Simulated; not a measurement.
**AlN: a line through a two-coordinate scan**

How does the energy of AlN (P6_3mc, No. 186; 8 atoms in the cell) vary with opening across the cut, at slide along 0 a1 + a2 (3.114 Å) = 0.500?

Program: an electronic-structure code. Level of theory: DFT PBEsol, scalar-relativistic, plane waves, PAW. These are calculated values, not measurements.

16 further runs of the same task are left out: 16 set aside as unsound or not needed. Runs told in other sessions of the task aren't counted.

## (1) The system as given

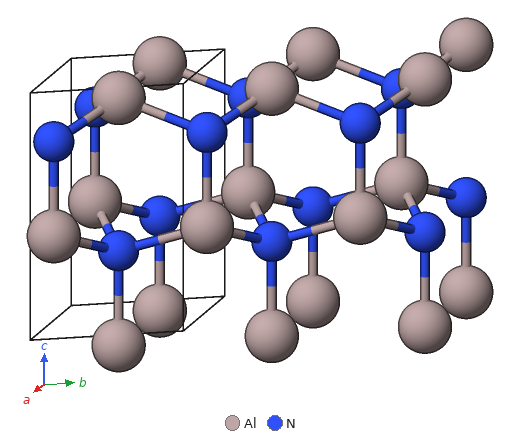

Start, viewed slightly off an axis; aluminium light grey, nitrogen blue. 2×3×1 cells are drawn. Atoms on the faces are drawn again on the opposite ones.

As a file:

```cif
data_structure
_symmetry_space_group_name_H-M 'P6_3mc'
_symmetry_Int_Tables_number 186
_cell_length_a 3.1136
_cell_length_b 3.1136
_cell_length_c 4.9834
_cell_angle_alpha 90.000
_cell_angle_beta 90.000
_cell_angle_gamma 120.000
_cell_volume 41.84
loop_
_atom_site_label
_atom_site_type_symbol
_atom_site_symmetry_multiplicity
_atom_site_Wyckoff_symbol
_atom_site_fract_x
_atom_site_fract_y
_atom_site_fract_z
_atom_site_occupancy
Al1 Al 2 b 0.33333 0.66667 0.00151 1
N1 N 2 b 0.33333 0.66667 0.38349 1
```

This cell was relaxed beforehand with the same method: volume 10.46 Å³/atom, gap on the mesh 4.10 eV.

## (2) The scan

Rigid slide and opening across a plane, one cut a cell; the plane is (0 0 1) of the conventional cell, and the faces at the cut hold Al and N.

First coordinate, slide along 0 a1 + a2 (3.114 Å): 12 values from 0.000 to 0.917, periodic. Second coordinate, opening across the cut: 7 values from −0.3 to 3.2 Å.

Nothing else is relaxed (rigid halves). Energies count from the perfect crystal. Points are written as (first, second).

## (3) Grid point (0.500, −0.3 Å)

File input.yaml:

```yaml
crystal:
  lattice:
    - [-3.1135599822, 0.0, 0.0]
    - [-1.5567799911, -2.6964220408, 0.0]
    - [-0.7783899956, -1.3482110204, 9.6667009506]
  atoms:
    - { symbol: Al, position: [0.3333333333, -0.1329545695, 0.9325758056] }
    - { symbol: Al, position: [0.3333333333, 0.1248040237, 0.4170586192] }
    - { symbol: Al, position: [0.6666666667, 0.5870166536, 0.1593000261] }
    - { symbol: Al, position: [0.6666666667, 0.3292580605, 0.6748172124] }
    - { symbol: "N", position: [0.3333333333, 0.2841040498, 0.0984585671] }
    - { symbol: "N", position: [0.3333333333, 0.0263454566, 0.6139757535] }
    - { symbol: "N", position: [0.6666666667, 0.4885580865, 0.3562171603] }
    - { symbol: "N", position: [0.6666666667, 0.2307994934, 0.8717343466] }
basis:
  ecutwfc: 520.0
kpoints:
  mp_grid: { grid: [8, 8, 3] }
hamiltonian:
  xc: pbesol
  pseudopotentials: { kind: paw, paw: { folder: soft_1 } }
scf:
  occupations: { method: gaussian, width: 0.05 }
output:
  forces: true
  stress: true
  eigenvalues: true
```

Launch:

```bash
$ dft run input.yaml --threads 2 --pin off --max-ram 4096MiB --backend cpu --events-out ev --progress --plain --runs-dir out
```

The log of the run, cut to the lines that bear on the results:

```text
Warning: <dir> the record states the generating functional pbe (its physics header spells it `PBE`), which answers neither for hamiltonian.xc's functional nor for the pbesol family's — results may be inconsistent (PPs are generated against a specific XC)
[...]
Warning: crystal.symmetry: narrowed to the stabiliser of the k-point mesh — unitary ops 2 → 1; excluded 1 operation that carries a point of the 8×8×3 mesh (shift [0, 0, 0]) off the mesh (the run samples exactly the mesh kpoints.mp_grid names, as under crystal.symmetry.detect: false, and [...]
Warning: RAYON_NUM_THREADS=2 ignored (pool sized by the plan → 2); use --threads N
[...]
Pseudopotentials: kind: paw
Pseudopotential: Al, paw, valence charge 3, recommended cutoff 420 eV (normal), <dir>
Pseudopotential: N, paw, valence charge 5, recommended cutoff 420 eV (normal), <dir>
Functional definition: PBEsol
[...]
Crystal: 8 atoms, lattice volume = 81.157 Å³
Basis set: ecut = 520 eV, 2149 PW (Γ), exchange–correlation on 48×48×150 points (8 copies of the dense FFT grid, shifted against one another)
Bands: 24, of which v1, the nominal top of the filled ones, is band 16 counted from 1 (15 counted from 0)
Symmetry: 1 space group operations
k-points: 98 of 192 (time reversal used)
[...]
SCF iter   1: F=—  HF=-3626.932140 eV  |F-HF|=—  |Δ(HF+E_count)|=         —  Δρ=1.30e-1  dr2=1.70e1  ethr=3.10e-3  ⟨swp⟩=6.9  Hψ=12916  notcnv=0  defer=9
[...]
SCF iter   8: F=-3621.675857 eV  HF=-3621.675857 eV  |F-HF|=4.93e-9  |Δ(HF+E_count)|=   1.24e-7  Δρ=4.87e-6  dr2=1.25e-8  ethr=3.13e-10  ⟨swp⟩=11.0  Hψ=11583  notcnv=0
[...]
SCF converged after 8 iterations
Free energy (F): -3621.675857 eV
[...]
E sigma→0 (E₀):  -3621.675857 eV
Fermi energy:    9.252500 eV
[...]
--- Forces (eV/Å), atoms counted from 1 ---
  atom   1  Al     1.01452230    -0.58573268    -2.52346526
  atom   2  Al    -0.00021951     0.00012978     0.24553000
  atom   3  Al    -0.98474267     0.56854283     3.53579546
  atom   4  Al    -0.11486216     0.06631901     0.13537894
  atom   5  N      1.18201491    -0.68240999     1.22054433
  atom   6  N     -0.04485335     0.02590874    -0.33282139
  atom   7  N      0.09948207    -0.05745416    -0.29897139
  atom   8  N     -1.15133494     0.66469238    -1.98199795
[...]
--- Stress (GPa, compression-positive) ---
       -0.706321      -6.920851       2.679003
       -6.920834      -8.697918      -1.546738
        2.678995      -1.546750      20.804726
  P = ⅓ Tr σ = 3.8002 GPa (38.002 kbar)
--- Band table (eV; the first three rows and the last of 98) ---
  k-point 0: bands = ["-8.2436", "-6.9735", "-6.5842", "-5.2824", "1.3787", "4.1498", "4.5955", "5.5174", "6.1576", "6.8032", "6.8407", "7.0620", "7.1461", "7.3552", "7.4047", "8.3278", "10.7428", "12.9041", "13.9996", "14.3396", "16.7475", "17.1725", "17.6615"]
[...]
```

Wall time 5.5 s (2 threads of Intel Xeon 6975P-C (Granite Rapids), shared host); peak memory 0.52 GiB.

On the map this point reads 4.2 J/m².

## (4) Grid point (0.500, 0.3 Å)

File input.yaml:

```yaml
crystal:
  lattice:
    - [-3.1135599822, 0.0, 0.0]
    - [-1.5567799911, -2.6964220408, 0.0]
    - [-0.7783899956, -1.3482110204, 10.2667009506]
  atoms:
    - { symbol: Al, position: [0.3333333333, -0.1057040687, 0.8780748041] }
    - { symbol: Al, position: [0.3333333333, 0.1369907609, 0.392685145] }
    - { symbol: Al, position: [0.6666666667, 0.591671509, 0.1499903154] }
    - { symbol: Al, position: [0.6666666667, 0.3489766794, 0.6353799746] }
    - { symbol: "N", position: [0.3333333333, 0.2869810762, 0.0927045142] }
    - { symbol: "N", position: [0.3333333333, 0.0442862466, 0.5780941734] }
    - { symbol: "N", position: [0.6666666667, 0.4989669948, 0.3353993438] }
    - { symbol: "N", position: [0.6666666667, 0.2562721652, 0.820789003] }
basis:
  ecutwfc: 520.0
kpoints:
  mp_grid: { grid: [8, 8, 3] }
hamiltonian:
  xc: pbesol
  pseudopotentials: { kind: paw, paw: { folder: soft_1 } }
scf:
  occupations: { method: gaussian, width: 0.05 }
output:
  forces: true
  stress: true
  eigenvalues: true
```

Launch:

```bash
$ dft run input.yaml --threads 2 --pin off --max-ram 4096MiB --backend cpu --events-out ev --progress --plain --runs-dir out
```

The log of the run, cut to the lines that bear on the results:

```text
Warning: <dir> the record states the generating functional pbe (its physics header spells it `PBE`), which answers neither for hamiltonian.xc's functional nor for the pbesol family's — results may be inconsistent (PPs are generated against a specific XC)
[...]
Warning: crystal.symmetry: narrowed to the stabiliser of the k-point mesh — unitary ops 2 → 1; excluded 1 operation that carries a point of the 8×8×3 mesh (shift [0, 0, 0]) off the mesh (the run samples exactly the mesh kpoints.mp_grid names, as under crystal.symmetry.detect: false, and [...]
Warning: RAYON_NUM_THREADS=2 ignored (pool sized by the plan → 2); use --threads N
[...]
Pseudopotentials: kind: paw
Pseudopotential: Al, paw, valence charge 3, recommended cutoff 420 eV (normal), <dir>
Pseudopotential: N, paw, valence charge 5, recommended cutoff 420 eV (normal), <dir>
Functional definition: PBEsol
[...]
Crystal: 8 atoms, lattice volume = 86.194 Å³
Basis set: ecut = 520 eV, 2297 PW (Γ), exchange–correlation on 48×48×160 points (8 copies of the dense FFT grid, shifted against one another)
Bands: 24, of which v1, the nominal top of the filled ones, is band 16 counted from 1 (15 counted from 0)
Symmetry: 1 space group operations
k-points: 98 of 192 (time reversal used)
[...]
SCF iter   1: F=—  HF=-3627.851046 eV  |F-HF|=—  |Δ(HF+E_count)|=         —  Δρ=1.27e-1  dr2=1.80e1  ethr=3.10e-3  ⟨swp⟩=7.0  Hψ=12976  notcnv=0  defer=15
[...]
SCF iter   8: F=-3622.400745 eV  HF=-3622.400745 eV  |F-HF|=6.43e-10  |Δ(HF+E_count)|=   1.60e-7  Δρ=5.93e-6  dr2=1.29e-8  ethr=3.13e-10  ⟨swp⟩=10.0  Hψ=11279  notcnv=0
[...]
SCF converged after 8 iterations
Free energy (F): -3622.400745 eV
[...]
E sigma→0 (E₀):  -3622.400745 eV
Fermi energy:    8.550492 eV
[...]
--- Forces (eV/Å), atoms counted from 1 ---
  atom   1  Al     0.19243444    -0.11110526     0.84299890
  atom   2  Al    -0.00061550     0.00035394    -0.47066671
  atom   3  Al    -0.20624213     0.11907927    -0.17963431
  atom   4  Al    -0.04789892     0.02766026    -0.48551797
  atom   5  N      0.37308662    -0.21539433    -0.75801170
  atom   6  N     -0.01654541     0.00955512     0.41342179
  atom   7  N      0.04180744    -0.02414377     0.46778675
  atom   8  N     -0.33602138     0.19399241     0.16961504
[...]
--- Stress (GPa, compression-positive) ---
       -2.609137      -2.753723       1.611962
       -2.753719      -5.788904      -0.930716
        1.611958      -0.930718      -2.352205
  P = ⅓ Tr σ = -3.5834 GPa (-35.834 kbar)
--- Band table (eV; the first three rows and the last of 98) ---
[... band rows left out ...]
[...]
```

It took 6 s on 2 threads of Intel Xeon 6975P-C (Granite Rapids), shared host; peak memory 0.54 GiB.

Energy on the map's scale: 2.8 J/m².

## (5) The run at (0.500, 0.7 Å)

File input.yaml:

```yaml
crystal:
  lattice:
    - [-3.1135599822, 0.0, 0.0]
    - [-1.5567799911, -2.6964220408, 0.0]
    - [-0.7783899956, -1.3482110204, 10.6667009506]
  atoms:
    - { symbol: Al, position: [0.3333333333, -0.0892402191, 0.8451471048] }
    - { symbol: Al, position: [0.3333333333, 0.1443535837, 0.3779594994] }
    - { symbol: Al, position: [0.6666666667, 0.5944838184, 0.1443656966] }
    - { symbol: Al, position: [0.6666666667, 0.3608900156, 0.6115533021] }
    - { symbol: "N", position: [0.3333333333, 0.2887192803, 0.0892281061] }
    - { symbol: "N", position: [0.3333333333, 0.0551254775, 0.5564157116] }
    - { symbol: "N", position: [0.6666666667, 0.5052557122, 0.3228219088] }
    - { symbol: "N", position: [0.6666666667, 0.2716619095, 0.7900095143] }
basis:
  ecutwfc: 520.0
kpoints:
  mp_grid: { grid: [8, 8, 3] }
hamiltonian:
  xc: pbesol
  pseudopotentials: { kind: paw, paw: { folder: soft_1 } }
scf:
  occupations: { method: gaussian, width: 0.05 }
output:
  forces: true
  stress: true
  eigenvalues: true
```

Launch:

```bash
$ dft run input.yaml --threads 2 --pin off --max-ram 4096MiB --backend cpu --events-out ev --progress --plain --runs-dir out
```

The log of the run, cut to the lines that bear on the results:

```text
[...]
SCF converged after 8 iterations
Free energy (F): -3621.899845 eV
[...]
E sigma→0 (E₀):  -3621.899845 eV
Fermi energy:    8.142679 eV
[...]
--- Forces (eV/Å), atoms counted from 1 ---
  atom   1  Al     0.07509727    -0.04335859     1.05510673
  atom   2  Al    -0.00030930     0.00017870    -0.91073390
  atom   3  Al    -0.08354478     0.04824160    -1.36371560
  atom   4  Al    -0.02721699     0.01572357    -0.90798159
  atom   5  N      0.20070411    -0.11586979    -0.43817371
  atom   6  N     -0.01002982     0.00578732     0.85067864
  atom   7  N      0.02273602    -0.01313447     0.93655514
  atom   8  N     -0.17744235     0.10243562     0.77834306
[...]
--- Stress (GPa, compression-positive) ---
       -2.230580      -1.550362       1.101870
       -1.550361      -4.020838      -0.636250
        1.101868      -0.636251      -6.860535
  P = ⅓ Tr σ = -4.3707 GPa (-43.707 kbar)
--- Band table (eV; the first three rows and the last of 98) ---
  k-point 0: bands = ["-9.3523", "-8.3226", "-7.4178", "-5.9042", "0.1247", "2.3763", "3.5124", "4.5002", "4.5125", "5.3039", "5.3063", "6.0975", "6.0996", "6.4197", "7.2635", "7.3313", "8.9525", "11.8129", "12.1483", "13.0330", "14.5994", "16.1878", "16.4281"]
[...]
```

Run time: 6.2 s. Hardware: 2 threads of Intel Xeon 6975P-C (Granite Rapids), shared host; peak memory 0.54 GiB.

Energy on the map's scale: 3.7 J/m².

(Part 1 of 2 ends here.)
